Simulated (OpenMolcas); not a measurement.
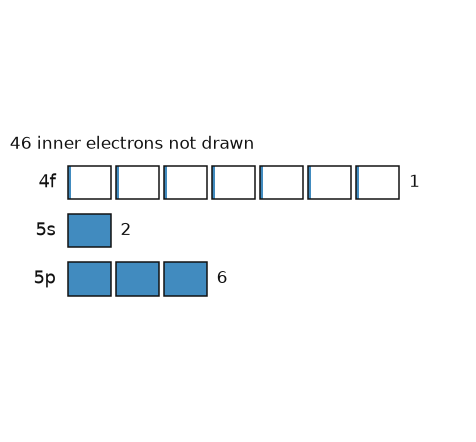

The outer shells of the leading configuration of the lowest level: a box for each of the 2l + 1 orbitals, shaded by the share of the shell that is filled, with the electron count at the right.

**Ce³⁺: multiconfigurational calculation**

- system: Ce³⁺, among 7 point charges of −1.5 e at 2.99 Å, pentagonal bipyramid (D5h), axial distortion 1.01, whose field is part of the energies.
- method: state-averaged CASSCF, active space 1 electron in the shell 4f, basis ANO-RCC-VDZP, DKH2 scalar Hamiltonian, spin-orbit coupling by RASSI with atomic mean-field integrals (OpenMolcas)

Input file:
```
&GATEWAY
Coord
1

Ce 0.0 0.0 0.0
Basis=ANO-RCC-VDZP
Group=NoSym
NoMove
AngMom=0.0 0.0 0.0
AMFI
XField
7 Angstrom 0
2.990000 0.000000 0.000000 -1.500000
0.923961 2.843659 0.000000 -1.500000
-2.418961 1.757478 0.000000 -1.500000
-2.418961 -1.757478 0.000000 -1.500000
0.923961 -2.843659 0.000000 -1.500000
0.000000 0.000000 3.019900 -1.500000
0.000000 0.000000 -3.019900 -1.500000
&SEWARD
&RASSCF
FileOrb=start.orb
Symmetry=1
Spin=2
nActEl=1 0 0
Inactive=27
Ras2=7
CIRoot=7 7 1
SDav=7
CIMx=300
Iter=120 100
PrWF=0.3
OrbListing=Nothing
MaxOrb=0
>>> COPY $Project.JobIph JOB001
&RASSI
NrOfJobIphs=1 7
1 2 3 4 5 6 7
IphNames
JOB001
EJob
SpinOrbit
DIPRint=1.0
SOCoupling=1000.0
Subsets=2
Property=9
'ANGMOM' 1 'ANGMOM' 2 'ANGMOM' 3 'MLTPL  1' 1 'MLTPL  1' 2 'MLTPL  1' 3
'AMFI' 1 'AMFI' 2 'AMFI' 3
SOProperty=3
'ANGMOM' 1 'ANGMOM' 2 'ANGMOM' 3
```

The file start.orb holds starting orbitals from an earlier step. A driver script formed the levels outside the program, from RASSI's spin-orbit matrix and the active-space energies, averaged over the components of each term or state.

Hardware: 1 CPU thread, shared host.

The program's output (extracts):
```
--- SEWARD ---
Basis set label: CE.ANO-RCC...7S6P4D2F1G.

      Electronic valence basis set:
      ------------------
      Associated Effective Charge  58.000000 au
      Associated Actual Charge     58.000000 au
      Nuclear Model: Point charge

      Shell  nPrim  nBasis  Cartesian Spherical Contaminant
         s      25       7        X
         p      22       6        X
         d      15       4                 X
         f      11       2                 X
         g       4       1                 X
                  Relativistic Douglas-Kroll-Hess integrals:
                    - DKH order of Hamiltonian: 2
                    - DKH order of Properties : 0
                  Atomic mean-field integrals
--- RASSCF ---
Wave function specifications:
      -----------------------------

      Number of closed shell electrons          54
      Number of electrons in active shells       1
      Max number of holes in RAS1 space          0
      Max nr of electrons in RAS3 space          0
      Number of inactive orbitals               27
      Number of active orbitals                  7
      Number of secondary orbitals              34
      Spin quantum number                      0.5
      State symmetry                             1
Orbital specifications:
      -----------------------

      Symmetry species                           1
                                                 a
      Frozen orbitals                            0
      Inactive orbitals                         27
      Active orbitals                            7
      RAS1 orbitals                              0
      RAS2 orbitals                              7
      RAS3 orbitals                              0
      Secondary orbitals                        34
      Deleted orbitals                           0
      Number of basis functions                 68
      Number of CSFs                             7
      Number of root(s) required                 7
      Iter CI   SX   CI       RASSCF       Energy    max ROT     max BLB   max BLB  Level Ln srch  Step   QN
          iter iter root      energy       change     param      element    value   shift minimum  type update
 Nr of preliminary CI iterations:   1
      Total energies have been shifted. Add                -8000.00 au
        1   1    6    0  -857.58689300    0.00E+00  -6.19E-02   25  37 1  9.82E-02*  0.56   0.00    SX    NO
        2   1    6    0  -857.60720622   -2.03E-02*  6.31E-03   25  37 1  2.53E-02*  0.64   0.00    SX    NO
        3   1    5    0  -857.60839004   -1.18E-03*  2.84E-03   25  37 1  1.14E-02*  0.63   0.00    SX    NO
        4   1    5    0  -857.60853435   -1.44E-04*  1.14E-03   25  37 1  4.53E-03*  0.64   0.00    SX    NO
        5   1    5    0  -857.60855758   -2.32E-05*  8.09E-04   25  37 1  1.91E-03*  0.64   1.71    LS   YES
        6   1    4    0  -857.60856245   -4.87E-06*  1.08E-04   21  50 1 -3.90E-04*  0.64   1.00    QN   YES
        7   1    4    0  -857.60856269   -2.41E-07*  5.43E-05   25  32 1 -1.72E-04*  0.64   1.50    LS   YES
        8   1    4    0  -857.60856272   -3.03E-08* -4.59E-05   22  51 1  1.19E-04*  0.64   1.00    QN   YES
        9   1    4    0  -857.60856275   -2.74E-08*  2.78E-05   25  32 1 -4.74E-05   0.64   1.39    QN   YES
       10   1    3    0  -857.60856276   -5.85E-09  -5.98E-06   27  42 1 -1.38E-05   0.64   1.20    QN   YES
      Convergence after 10 iterations
       11   1    3    0  -857.60856276   -3.97E-10  -5.98E-06   27  31 1  3.03E-06   0.64   1.20    QN   YES
      Natural orbitals and occupation numbers for root  1
      sym 1:  -0.000000   1.000000   0.000000  -0.000000   0.000000  -0.000000   0.000000
      Natural orbitals and occupation numbers for root  2
      sym 1:   0.000000   0.000000  -0.000000   0.000000   0.000000   1.000000   0.000000
      Natural orbitals and occupation numbers for root  3
      sym 1:   0.000000   0.000000   1.000000   0.000000   0.000000   0.000000   0.000000
::    RASSCF root number  1 Total energy:  -8857.60939617
::    RASSCF root number  2 Total energy:  -8857.60939617
::    RASSCF root number  3 Total energy:  -8857.60916213
::    RASSCF root number  4 Total energy:  -8857.60916213
::    RASSCF root number  5 Total energy:  -8857.60876581
::    RASSCF root number  6 Total energy:  -8857.60702845
::    RASSCF root number  7 Total energy:  -8857.60702845
--- RASSI ---
SPIN-FREE ENERGIES:
  (Shifted by EMIN (a.u.) =      -8857.6093961656)

 SF State       Relative EMIN(au)   Rel lowest level(eV)    D:o, cm**(-1)      L_eff

     1             0.0000000000        0.0000000000              0.0000         3.0
     2             0.0000000000        0.0000000000              0.0000         3.0
     3             0.0002340391        0.0063685282             51.3656         3.0
     4             0.0002340391        0.0063685282             51.3656         3.0
     5             0.0006303525        0.0171527665            138.3464         3.0
     6             0.0023677141        0.0644287816            519.6532         3.0
     7             0.0023677141        0.0644287816            519.6532         3.0
     Dipole printing threshold changed to   1.00000000E+00

++ Dipole transition strengths (spin-free states):
   -----------------------------------------------
     for osc. strength at least  1.00000000E+00

  ( Max oscillator strength is only    5.4474662946611932E-009 )
--
Eigenvalues of complex Hamiltonian:
   -----------------------------------
  (Shifted by EMIN (a.u.) =      -8857.6093961656)

 SO State       Relative EMIN(au)   Rel lowest level(eV)    D:o, cm**(-1)     J-value

     1            -0.0062373860        0.0000000000              0.0000         2.1
     2            -0.0062373860        0.0000000000              0.0000         2.1
     3            -0.0059185822        0.0086750925             69.9693         2.5
     4            -0.0059185822        0.0086750925             69.9693         2.5
     5            -0.0043799621        0.0505430798            407.6574         1.2
     6            -0.0043799621        0.0505430798            407.6574         1.2
     7             0.0049018769        0.3031147836           2444.7856         3.2
     8             0.0049018769        0.3031147836           2444.7856         3.2
     9             0.0051406279        0.3096115298           2497.1854         2.6
    10             0.0051406279        0.3096115298           2497.1854         2.6
    11             0.0052021990        0.3112869662           2510.6987         3.5
    12             0.0052021990        0.3112869662           2510.6987         3.5
    13             0.0071250854        0.3636113690           2932.7235         1.4
    14             0.0071250854        0.3636113690           2932.7235         1.4
Weights of the five most important spin-orbit-free states for each spin-orbit state.

 SO State  Total energy (au)           Spin-free states, spin, and weights
 -------------------------------------------------------------------------------------------------------
    1        -0.006237       1 0.5  0.3614    2 0.5  0.3614    3 0.5  0.1386    4 0.5  0.1386    5 0.5  0.0000
    2        -0.006237       1 0.5  0.3614    2 0.5  0.3614    3 0.5  0.1386    4 0.5  0.1386    5 0.5  0.0000
    3        -0.005919       5 0.5  0.4111    4 0.5  0.2944    3 0.5  0.2944    1 0.5  0.0000    2 0.5  0.0000
    4        -0.005919       5 0.5  0.4111    4 0.5  0.2944    3 0.5  0.2944    1 0.5  0.0000    2 0.5  0.0000
    5        -0.004380       7 0.5  0.3955    6 0.5  0.3955    2 0.5  0.1045    1 0.5  0.1045    5 0.5  0.0000
    6        -0.004380       7 0.5  0.3955    6 0.5  0.3955    2 0.5  0.1045    1 0.5  0.1045    5 0.5  0.0000
    7         0.004902       3 0.5  0.3614    4 0.5  0.3614    1 0.5  0.1386    2 0.5  0.1386    5 0.5  0.0000
    8         0.004902       3 0.5  0.3614    4 0.5  0.3614    1 0.5  0.1386    2 0.5  0.1386    5 0.5  0.0000
    9         0.005141       2 0.5  0.3955    1 0.5  0.3955    6 0.5  0.1045    7 0.5  0.1045    5 0.5  0.0000
   10         0.005141       2 0.5  0.3955    1 0.5  0.3955    6 0.5  0.1045    7 0.5  0.1045    5 0.5  0.0000
   11         0.005202       5 0.5  0.5889    4 0.5  0.2056    3 0.5  0.2056    1 0.5  0.0000    2 0.5  0.0000
   12         0.005202       5 0.5  0.5889    4 0.5  0.2056    3 0.5  0.2056    1 0.5  0.0000    2 0.5  0.0000
```

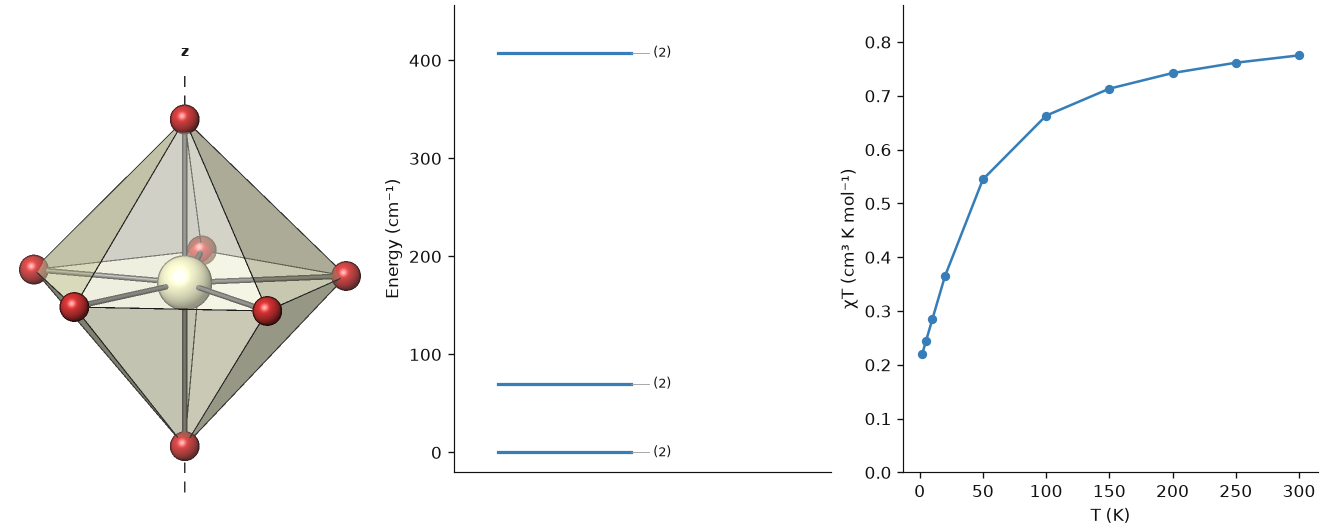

Ce³⁺ (4f) among 7 point charges of −1.5 e at 2.99 Å, arranged as: pentagonal bipyramid (D5h), axial distortion 1.01, with its levels and susceptibility. Labels give the representation in O, Td, D4 or D3 as the site allows (double group for half-integer spin) where it could be assigned and, in brackets, the degeneracy; spin-free states, where drawn, share the zero of the spin-orbit levels. Powder susceptibility by Van Vleck's formula. The ground level is a Kramers doublet, 100 % from states of spin multiplicity 2, effective J = 2.50, with |mJ| = 3/2 the largest share (100 %). Its principal g values are 0.00, 0.00 and 2.55, easy-axis. The next level lies at 70 cm⁻¹. The lowest J multiplet spreads over 408 cm⁻¹. χT is 0.220 cm³ K mol⁻¹ at 2 K and 0.775 at 300 K, an effective moment of 2.49 μB.

Key numbers:

- outcome: converged
- energy of the lowest spin-free term: −8857.60940 hartree
- energy of the lowest spin-orbit level: −8857.61563 hartree
- largest spread among components of a term: 0.0 cm⁻¹
- wall time: 3 s

Remarks:

Caveats: point charges have no covalency.
